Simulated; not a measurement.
# The substitutional impurity N_S in SrAl2S4 (Cccm) at charge 0, part 2 of 2

How does the lattice of SrAl2S4 (Cccm) respond to N_S at charge 0, and which states lie at the filling edge? The model is a cell of 56 host atoms with 1 S taken out and 1 N put in.

Plane-wave PAW DFT, PBEsol; relaxation and single points of a defect supercell.

So far: The starting structure; Relaxing the atoms, PBEsol.

## Step 2: Relaxing the atoms, PBEsol (continued)

Level of this step: plane-wave PAW DFT, PBEsol; relaxation of all atoms of a defect supercell.

Relaxation path:

```csv
step,energy less that of the first step (eV),largest force component (eV/Å)
1,0.0000,3.2110
2,-1.3187,2.2314
3,-1.8791,0.5967
4,-2.0383,0.6406
5,-2.0966,0.2790
6,-2.0312,0.2743
7,-2.1273,0.0539
8,-2.1296,0.0391
9,-2.1313,0.0268
10,-2.1319,0.0139
```

Relaxation step 6 was tried and not accepted.

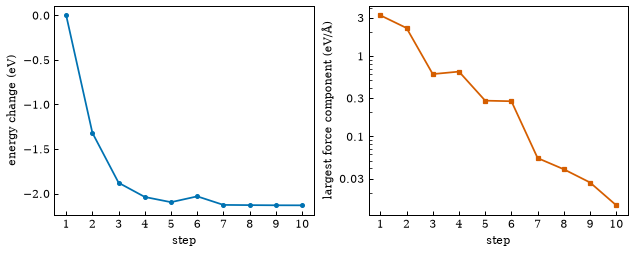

Energy and largest force along the relaxation.

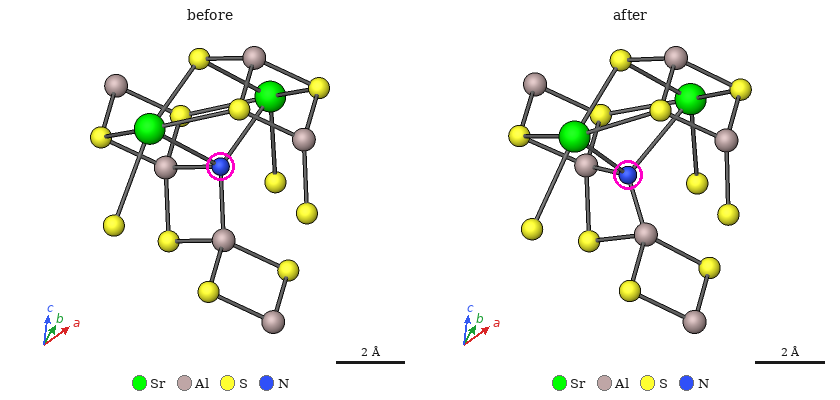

Before and after: the atoms that start within 5 Å of the centre. N26, which moves most, is ringed if it is among them.

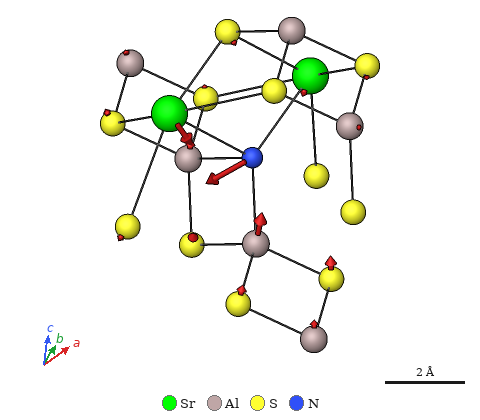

Displacements in the relaxation from the typed sites near the centre, exaggerated; the longest in the cell stands for 0.50 Å.

The atoms that moved most (Å, from the sites as typed, ahead of the random displacement):

```
atom      dx      dy      dz  length
 N26   0.112  -0.460  -0.159   0.500
 Sr6  -0.196  -0.142   0.160   0.291
Al13   0.101   0.244  -0.029   0.266
 S47   0.091   0.122  -0.022   0.154
 S29   0.005   0.104  -0.055   0.118
 S53   0.050   0.098   0.005   0.110
Al10   0.049   0.086  -0.002   0.099
Al11   0.060   0.060   0.008   0.085
```

The largest force component ends at 0.0139 eV/Å, within the tolerance of 0.02 eV/Å. The energy fell by 2.13 eV, counted from the randomly displaced start.

Neighbours of N26 at the end:

```csv
atom,distance (Å)
Al13,1.833
Al10,1.847
Sr6,2.793
S29,2.870
Sr2,3.254
S30,3.408
S56,3.446
S46,3.576
S50,3.610
```

## Step 3: Single point

This run also reports how far each state near the gap is spread, and the spin density at the nuclei.

Input file q0_M1.point/input.yaml:

```yaml
crystal:
  checkpoint: "../q0_M1.relax.run"
  host: checkpoint
basis:
  ecutwfc: 420
  xc_grid: 2
hamiltonian:
  xc: pbesol
kpoints:
  mp_grid: { grid: [1, 1, 1], shift: [0.25, 0.25, 0.25] }
magnetization:
  spin_polarized: true
  initial_magnetization: 1
  spin_locking: { lock_magnetization: hard }
scf:
  occupations: { method: fixed }
  max_iter: 100
output:
  forces: true
  eigenvalues: true
  charged_corrections:
    epsilon: [5.15, 4.65, 4.64]
    static_epsilon: [9.32, 8.46, 7.92]
    defect_position: [0.322457, 0.677543, 0.588355]
  eigenstates: { localisation: true }
  populations: true
  efg: {}
  band_densities: [{ bands: [v1, v1] }, { bands: [c1, c1] }]
  write_density: true
  write_potential: true
  volumetric_format: npy
  elf: true
checkpoint:
  read: "../q0_M1.relax.run"
  write: "../q0_M1.point.run"
  compress: false
  write_wavefunctions: false
  write_every: 100000
```

Command:

```console
$ dft run input.yaml --threads 2 --pin off --max-ram 3768MiB --backend cpu --events-out ev --progress --plain --runs-dir out
```

Numbers of over 12 decimals in the logs are rounded to 6 here.

Log:

```text
[...]
crystal.checkpoint: the structure is that of <dir>, a `relax` run, at its step 10: its result, under pbesol at a charge of 0 e; 56 atoms read, 0 with a starting moment; crystal.structure_sha256 for this input is
Sr: output.efg is read without spin–orbit coupling, which moves field gradients at and beside such atoms by some per cent and up to a factor of two; PAW files take it under magnetization.noncollinear and magnetization.spin_orbit
[...]
Crystal: 56 atoms, lattice volume = 1277.713 Å³
Basis set: ecut = 420 eV, 24919 PW (Γ), exchange–correlation on 200×162×160 points (8 copies of the dense FFT grid, shifted against one another)
Bands: 216, of which v1, the nominal top of the filled ones, is band 160 counted from 1 (159 counted from 0)
Symmetry: 1 space group operations
[...]
k-points: 1
[...]
Stability of the state it starts from, as read at its close in the collinear treatment: not read negative (Ritz values of 1 − χ₀K, real part plus size of imaginary part, from 0.73 to 1.1, by its mixing steps under no symmetry); [...]
Starting moments: Σ|m| = 1 μB on 56 of 56 sites; this step starts from the density that it was given
[...]
SCF iter   1: F=—  HF=-64220.237335 eV  |F-HF|=—  |Δ(HF+E_count)|=         —  Δρ=4.87e-7 (↑4.87e-7 ↓4.68e-7)  dr2=1.70e-8  dr2_m=5.53e-10  M=1.000 μB ∫|m|=1.112 μB  β_m=0.30  ethr=1.69e-11  ⟨swp⟩=4.0  Hψ=1040  notcnv=0
[...]
SCF iter   2: F=-64220.237335 eV  HF=-64220.237335 eV  |F-HF|=6.55e-11  |Δ(HF+E_count)|=   1.14e-9  Δρ=3.16e-7 (↑3.16e-7 ↓3.07e-7)  dr2=5.67e-9  dr2_m=3.40e-10  M=1.000 μB ∫|m|=1.112 μB  ethr=5.33e-12  ⟨swp⟩=7.0  Hψ=2164  notcnv=0
SCF 1 converged in 2 iterations: F = -64220.237335 eV  dr2 = 5.67e-9
[...]
SCF converged after 2 iterations
[...]
Magnetization: 1.0000 μB (160.0000 up, 159.0000 down)
Absolute magnetization: 1.1131 μB (∫|ρ↑−ρ↓|, with the PAW one-centre terms)
[...]
Per-site moments (μB) at R_I (Å): [(0.00115412, 1.262280), (0.00128917, 1.251284), (0.000193303, 1.268984), [... 53 left out ...]
Free energy (F): -64220.237335 eV
[...]
Internal energy: -64220.237335 eV  (E = F + TS)
E sigma→0 (E₀):  -64220.237335 eV
Fermi energy:    4.416794 (↑ 4.278588, ↓ 4.416794) eV
[...]
--- Forces (eV/Å), atoms counted from 1 ---
  atom   1  Sr    -0.00132009     0.00428138    -0.00006465
  atom   2  Sr    -0.00877396    -0.01394861    -0.00279016
  [... 3 atoms left out ...]
  atom   6  Sr     0.00059026    -0.00337729     0.00270465
  [... 3 atoms left out ...]
  atom  10  Al     0.00229901     0.01193137    -0.00210993
  [... 1 atom left out ...]
  atom  12  Al    -0.00627271    -0.00438102     0.00183159
  atom  13  Al    -0.00529890     0.00842308     0.00412646
  [... 12 atoms left out ...]
  atom  26  N     -0.00055193    -0.01086848    -0.00347955
  [... 2 atoms left out ...]
  atom  29  S      0.00301352    -0.00726818     0.00042343
  atom  30  S      0.00054504     0.00551290    -0.00196437
  atom  31  S      0.00523428     0.00704661     0.00073386
  [... 14 atoms left out ...]
  atom  46  S      0.00778159    -0.00433270     0.00065645
  [... 10 atoms left out ...]
  max |Σ_I F_I| component: 2.87e-5 eV/Å
--- PAW observables at the nuclei: V_zz in 10²¹ V/m², potentials from the cell's mean, atoms counted from 1 ---
  [... 2 lines on atoms farther from the defect left out ...]
  atom   2  Sr V_zz =    +4.306759   η = 0.3659   by run symmetry: allowed
            electrostatic potential = -5505.942917 V   contact ρ = 400380.240925 e/Å³   contact ρ_s (e/Å³): all electrons -0.006130, valence -0.005859
  [... 6 lines on atoms farther from the defect left out ...]
  atom   6  Sr V_zz =    +3.994586   η = 0.3233   by run symmetry: allowed
[...]
atom  10  Al V_zz =    -2.798469   η = 0.2592   by run symmetry: allowed
[...]
atom  12  Al V_zz =    -1.170438   η = 0.0704   by run symmetry: allowed
[...]
atom  13  Al V_zz =    -4.450815   η = 0.5535   by run symmetry: allowed
[...]
atom  26  N  V_zz =    +7.802695   η = 0.3636   by run symmetry: allowed
[...]
atom  29  S  V_zz =    +9.129638   η = 0.9610   by run symmetry: allowed
[...]
atom  30  S  V_zz =    -5.911188   η = 0.5828   by run symmetry: allowed
[...]
atom  31  S  V_zz =    -5.198735   η = 0.5713   by run symmetry: allowed
[...]
atom  46  S  V_zz =    -4.827471   η = 0.6086   by run symmetry: allowed
[...]
--- Band table (eV) ---
[...]
--- Löwdin populations: 56 sites ---
  site symbol       q [e]    m [muB]
     0     Sr      8.3203     0.0004
     1     Sr      8.3043     0.0016
  [... 3 atoms left out ...]
     5     Sr      8.3009     0.0011
  [... 3 atoms left out ...]
     9     Al      2.3623    -0.0231
  [... 1 atom left out ...]
    11     Al      2.4557     0.0017
    12     Al      2.3222    -0.0266
  [... 12 atoms left out ...]
    25      N      5.9271     0.6843
  [... 2 atoms left out ...]
    28      S      6.5151     0.2704
    29      S      6.5727     0.0124
    30      S      6.5664     0.0023
  [... 14 atoms left out ...]
    45      S      6.5748    -0.0005
  [... 10 atoms left out ...]
  spilling = 0.012328 (of n_electrons = 319.000000)
--- Band densities, each state counted as filled ---
  window                                       electrons  max residual (eV)  cut levels
  bands: [v1, v1]                    1.000000 + 1.000000             2.3e-5           0
  bands: [c1, c1]                    1.000000 + 1.000000             4.3e-5           0
```

Elapsed: 71 s, on 2 threads of Arm Neoverse V2, shared host; peak memory 2.7 GiB.

From eigenstates.tsv, first k-point; energies on the run's zero. The participation number counts the atoms that a state is spread over, of 56; bands count from 0.

```
spin  band  energy (eV)  occupation  participation  largest share on  share
down   153        4.026        1.00           25.1               N26   0.10
down   154        4.063        1.00           24.1               S27   0.10
down   155        4.177        1.00           25.7               S43   0.06
down   156        4.224        1.00           26.9               S29   0.08
down   157        4.251        1.00           21.5               S35   0.08
down   158        4.417        1.00            4.7               N26   0.44
down   159        5.055        0.00            2.8               N26   0.54
down   160        8.355        0.00           40.6               Sr2   0.05
down   161        8.423        0.00           45.1               Sr4   0.04
down   162        8.452        0.00           45.4               Al9   0.04
down   163        8.479        0.00           40.6              Al23   0.05
  up   154        3.947        1.00           13.7               N26   0.23
  up   155        4.144        1.00           31.6               N26   0.06
  up   156        4.200        1.00           31.6               S55   0.05
  up   157        4.218        1.00           19.5               S29   0.12
  up   158        4.248        1.00           25.3               S35   0.07
  up   159        4.279        1.00           21.7               N26   0.13
  up   160        8.353        0.00           40.7               Sr2   0.05
  up   161        8.410        0.00           43.5              Al13   0.05
  up   162        8.431        0.00           45.2               Sr4   0.05
  up   163        8.477        0.00           40.8              Al23   0.05
  up   164        8.561        0.00           46.2              Al21   0.04
```

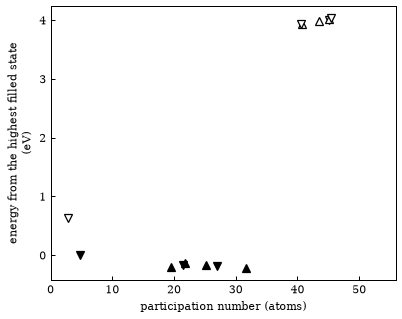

States next to the filling edge at the first k-point: energy against spread. Filled marks are occupied, open marks empty; triangles up and down are the spins.

Under PBEsol at one point at (¼, ¼, ¼), the highest filled state is spin down, spread over 5 of 56 atoms, and the lowest empty one, 0.64 eV above it, is spin down, spread over 3 of 56 atoms.

Löwdin populations of the atoms near the centre, and their excess over far atoms of the same element, which can also hold differences between inequivalent host sites (the log counts sites from 0):

```csv
atom,distance from the centre (Å),electrons,excess
N26,0.50,5.927,-
Al13,2.01,2.322,-0.132
Al10,2.26,2.362,-0.091
Sr6,2.81,8.301,-0.017
Sr2,3.01,8.304,-0.014
S30,3.22,6.573,0.005
S29,3.32,6.515,-0.053
S31,3.61,6.566,-0.002
```

The largest moments in the atoms' spheres: N26 0.44, S29 0.16, S30 0.01, S45 0.01, S55 0.01, S25 0.01 μB.

Isotropic hyperfine couplings from the contact spin densities (Fermi contact term with core polarisation, no dipolar part), the largest:

```
atom  isotope  distance from the centre (Å)  contact spin density (e/Å³)  A (MHz)
Al13     27Al                          2.01                       -0.221    -38.1
Al10     27Al                          2.26                       -0.169    -29.2
 N26      14N                          0.50                        0.301     14.4
 S30      33S                          3.22                        0.125      6.3
Al15     27Al                          5.80                       0.0341      5.9
 Al9     27Al                          5.46                       0.0266      4.6
Al12     27Al                          3.74                       0.0235      4.1
 S25      33S                          5.96                       0.0514      2.6
Al14     27Al                          3.84                       0.0149      2.6
 S31      33S                          3.61                       0.0137      0.7
```

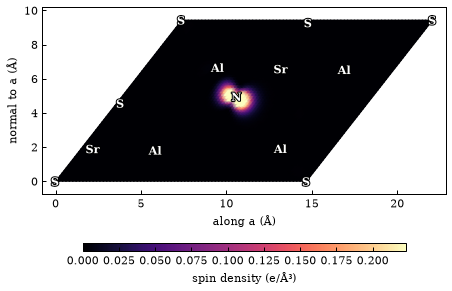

Spin density in the ab plane at fractional z = 0.591, through the centre, with atoms of Sr and Al and N and S within 0.45 Å of it.

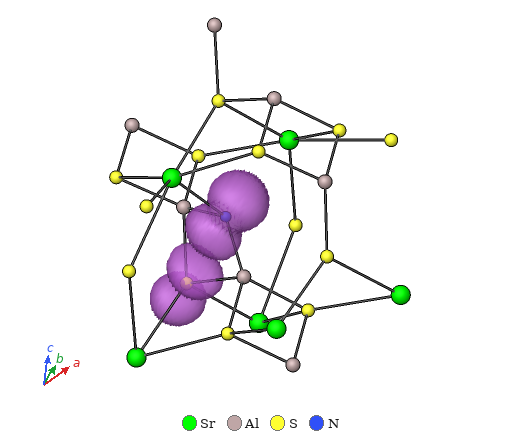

Surface of spin density = 0.022 e/Å³, which holds about 70 % of the integral of its size. Atoms within 5.5 Å of the centre are drawn.

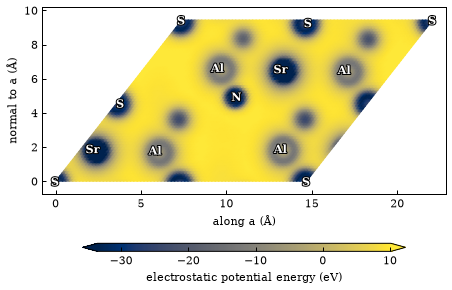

Electrostatic potential energy in the ab plane at fractional z = 0.591, through the centre, with atoms of Sr and Al and N and S within 0.45 Å of it. With pseudopotentials it is smooth inside the atoms' cores, unlike the true potential.

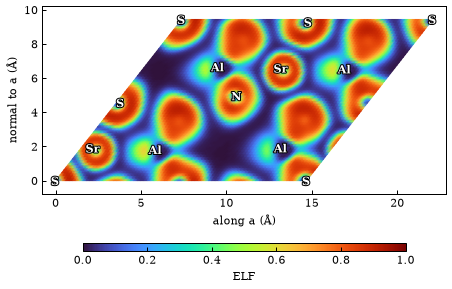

ELF in the ab plane at fractional z = 0.591, through the centre, with atoms of Sr and Al and N and S within 0.45 Å of it. It is the smooth field of the valence electrons, not physical close to the nuclei.

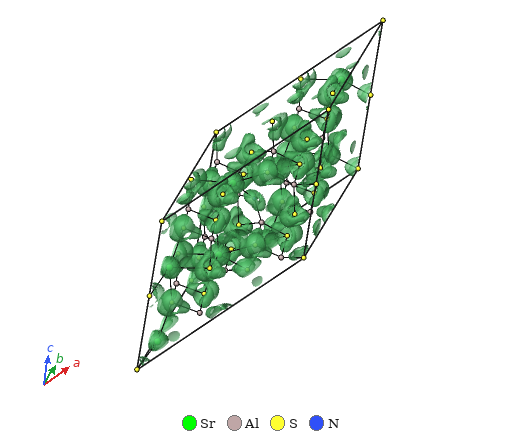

Surface of ELF = 0.84. Bonds to atoms that aren't drawn are left out. N lies hidden behind other atoms in this view.

## Step 4: A variation

The first relaxation is repeated from another random start, with a change in its input.

Input file q0_M1.try1/input.yaml:

```yaml
crystal:
  lattice:
    - [0.0, 10.36681714, 10.41477439]
    - [5.91708564, 0.0, 10.41477439]
    - [5.91708564, 10.36681714, 0.0]
  atoms:
    - { symbol: Sr, position: [0.375, 0.875, 0.125] }
    - { symbol: Sr, position: [0.375, 0.875, 0.625] }
[... 3 atom lines left out ...]
    - { symbol: Sr, position: [0.125, 0.625, 0.875] }
[... 3 atom lines left out ...]
    - { symbol: Al, position: [0.11860939, 0.88139061, 0.61981368] }
[... 1 atom line left out ...]
    - { symbol: Al, position: [0.61860939, 0.38139061, 0.61981368] }
    - { symbol: Al, position: [0.38139061, 0.61860939, 0.38018632] }
    - { symbol: Al, position: [0.38139061, 0.61860939, 0.88018632] }
[... 11 atom lines left out ...]
    - { symbol: S, position: [0.32363615, 0.67636385, 0.59106717] }
[... 2 atom lines left out ...]
    - { symbol: S, position: [0.17636385, 0.82363615, 0.40893283] }
    - { symbol: S, position: [0.17636385, 0.82363615, 0.90893283] }
    - { symbol: S, position: [0.67636385, 0.32363615, 0.40893283] }
[... 14 atom lines left out ...]
    - { symbol: S, position: [0.08256904, 0.08256904, 0.66743096] }
[... 9 atom lines left out ...]
    - { symbol: S, position: [0.91743096, 0.91743096, 0.83256904] }
  supercell: [1, 1, 1]
  defects: [{ substitution: { at: 25, symbol: "N" } }]
basis:
  ecutwfc: 420
  xc_grid: 2
hamiltonian:
  xc: pbesol
kpoints:
  mp_grid: { grid: [1, 1, 1], shift: [0.25, 0.25, 0.25] }
magnetization:
  spin_polarized: true
  initial_magnetization: 1
  spin_locking: { lock_magnetization: hard }
scf:
  occupations: { method: fixed }
  max_iter: 100
output:
  forces: true
  charged_corrections:
    epsilon: [5.15, 4.65, 4.64]
    static_epsilon: [9.32, 8.46, 7.92]
    defect_position: [0.322457, 0.677543, 0.588355]
relax:
  f_tol: 0.2
  max_steps: 40
  random_displacement: { amplitude: 0.05, seed: 4562 }
```

Log:

```text
[...]
Crystal: 56 atoms, lattice volume = 1277.713 Å³
Basis set: ecut = 420 eV, 24919 PW (Γ), exchange–correlation on 200×162×160 points (8 copies of the dense FFT grid, shifted against one another)
Bands: 216, of which v1, the nominal top of the filled ones, is band 160 counted from 1 (159 counted from 0)
Symmetry: 1 space group operations
k-points: 1
[...]
Starting moments: Σ|m| = 1 μB on 56 of 56 sites
[...]
SCF iter   1: F=—  HF=-64229.090020 eV  |F-HF|=—  |Δ(HF+E_count)|=         —  Δρ=2.11e-2 (↑1.85e-2 ↓2.11e-2)  dr2=2.97e1  dr2_m=4.08e-1  M=1.000 μB ∫|m|=1.020 μB  β_m=0.30  ethr=3.10e-3  ⟨swp⟩=8.5  Hψ=1527  notcnv=0  defer=108
[...]
SCF iter   9: F=-64218.323649 eV  HF=-64218.323648 eV  |F-HF|=7.87e-7  |Δ(HF+E_count)|=   6.86e-5  Δρ=6.42e-6 (↑5.73e-6 ↓6.42e-6)  dr2=2.64e-6  dr2_m=6.31e-8  M=1.000 μB ∫|m|=1.119 μB  ethr=8.84e-9  ⟨swp⟩=4.0  Hψ=1146  notcnv=0
SCF 1 converged in 9 iterations: F = -64218.323649 eV  dr2 = 2.64e-6
[...]
relax step   1: F+E_penalty+E_count = -64218.32364919 eV  Δ(F+E_penalty+E_count) = +0.000e0 eV  max|allowed force component| = 3.052e0 eV/Å  Δτ_max = 0.0000 Å  (9 SCF iters, dr2 threshold 1.00e-4 eV, accepted)
[...]
relax step   2: F+E_penalty+E_count = -64219.59966678 eV  Δ(F+E_penalty+E_count) = -1.276e0 eV  max|allowed force component| = 1.874e0 eV/Å  Δτ_max = 0.1989 Å  (7 SCF iters, dr2 threshold 1.00e-4 eV, accepted)
[...]
atom   2  Sr     0.00692747     0.00248946     0.01013234
  [... 3 atoms left out ...]
  atom   6  Sr    -0.00010500    -0.01116817     0.01955452
  [... 3 atoms left out ...]
  atom  10  Al     0.02884890     0.08634094     0.01084294
  [... 1 atom left out ...]
  atom  12  Al     0.00931862     0.02460847    -0.01485618
  atom  13  Al    -0.01127074     0.10297507     0.01525871
  [... 12 atoms left out ...]
  atom  26  N     -0.03602397    -0.14905633    -0.06435957
  [... 2 atoms left out ...]
  atom  29  S      0.02474254    -0.00534025     0.01396463
  atom  30  S     -0.00003548     0.00765507     0.00789059
  atom  31  S     -0.01828052    -0.02448457     0.00756602
  [... 14 atoms left out ...]
  atom  46  S     -0.02134737    -0.00611053     0.02822394
  [... 10 atoms left out ...]
  max |Σ_I F_I| component: 5.19e-5 eV/Å
--- Band table (eV) ---
[...]
--- Relaxed structure (6 steps of the walk, 6 accepted, 0 SCFs on fresh bases) ---
  F+E_penalty+E_count = -64220.22980000 eV   max|allowed force component| = 1.491e-1 eV/Å
  atoms:
    - { symbol: Sr, position: [0.378693, 0.871548, 0.121499] }
    - { symbol: Sr, position: [0.377119, 0.856699, 0.609286] }
    [... 3 atoms left out ...]
    - { symbol: Sr, position: [0.123625, 0.625560, 0.875049] }
    [... 3 atoms left out ...]
    - { symbol: Al, position: [0.119986, 0.880279, 0.624973] }
    [... 1 atom left out ...]
    - { symbol: Al, position: [0.621585, 0.377319, 0.619072] }
    - { symbol: Al, position: [0.383096, 0.621442, 0.396927] }
    [... 12 atoms left out ...]
    - { symbol: N, position: [0.305246, 0.719782, 0.565183] }
    [... 2 atoms left out ...]
    - { symbol: S, position: [0.181904, 0.824568, 0.409098] }
    - { symbol: S, position: [0.178598, 0.818718, 0.904925] }
    - { symbol: S, position: [0.676310, 0.323191, 0.409761] }
    [... 14 atoms left out ...]
    - { symbol: S, position: [0.076163, 0.087597, 0.672720] }
    [... 10 atoms left out ...]
[key lines of the parts left out:]
SCF converged after 8 iterations
Magnetization: 1.0000 μB (160.0000 up, 159.0000 down)
Free energy (F): -64220.229800 eV
Fermi energy:    4.417013 (↑ 4.278118, ↓ 4.417013) eV
```

Run time: 7.1 min. Hardware: 2 threads; peak memory 2.9 GiB.

The run converged with other settings, drawn as a test and not checked for convergence; the results below rest on the first set.

What was changed: loose forces.

Its energy stands 0.008 eV above that of the sound run.

From the caveats of place-levels on the PBEsol run of this state at one point at (¼, ¼, ¼), each cut to its opening words:

- charge 0 (1 μB): its displacements don't fall off away from the defect: farther atoms stand 0.04 Å off the host's places

## Step 5: Results

| Item | Value |
| --- | --- |
| charge | 0 |
| total moment | 1.00 μB, locked in the input |
| energy gained in the first finished relaxation of this state as set up | 2.13 eV, from the randomly displaced start |
| largest displacement from the ideal sites | 0.50 Å |
| neighbours of N26 | Al 1.83, Al 1.85, Sr 2.79, S 2.87, Sr 3.25, S 3.41, S 3.45 Å |
| move of N26 off its site | 0.50 Å |
| highest filled state at the first k-point | spin down, spread over 5 of 56 atoms |
| lowest empty state at the first k-point | 0.64 eV above it, spin down, spread over 3 of 56 atoms |
| largest moment in an atom's sphere | 0.44 μB on N26 |
| largest contact hyperfine coupling | -38 MHz (27Al, Al13) |

In words: At charge 0 the cell relaxes by 2.13 eV from its start (a figure that depends in part on that start) in its first finished relaxation; after the last one (PBEsol) atoms stand up to 0.50 Å from the ideal sites; at the first k-point the highest filled state is spread over 5 of 56 atoms and the lowest empty one lies 0.64 eV above it. place-levels (PBEsol) holds charge 0 at 1 μB, and puts (0/−1) at 0.60 eV above the valence top, with a gap of 3.80 eV. The energy fell by 2.132 eV from the randomly displaced start; against the sites as typed, N26 ends farthest off, by 0.50 Å. What this leaves open: one k-point off the zone centre stands for the whole zone; PBEsol makes the gap too small and tends to spread out bound carriers.

[Logs are printed without paths, hosts, clocks, repeated set-up lines and the standing remarks that a program may print on its own settings, such as how far it seeks lower states.]

[Hosts, paths, dates, database ids (printed as entryN), source tags and the programs' standing remarks are cut or masked in the printed files.]

[A defect's name tells the site on which it was built; relaxed atoms can leave that site.]

[For some hosts the program warned that the k-mesh of the response run may be too coarse for force constants and the static dielectric constant; such warnings are not shown here.]
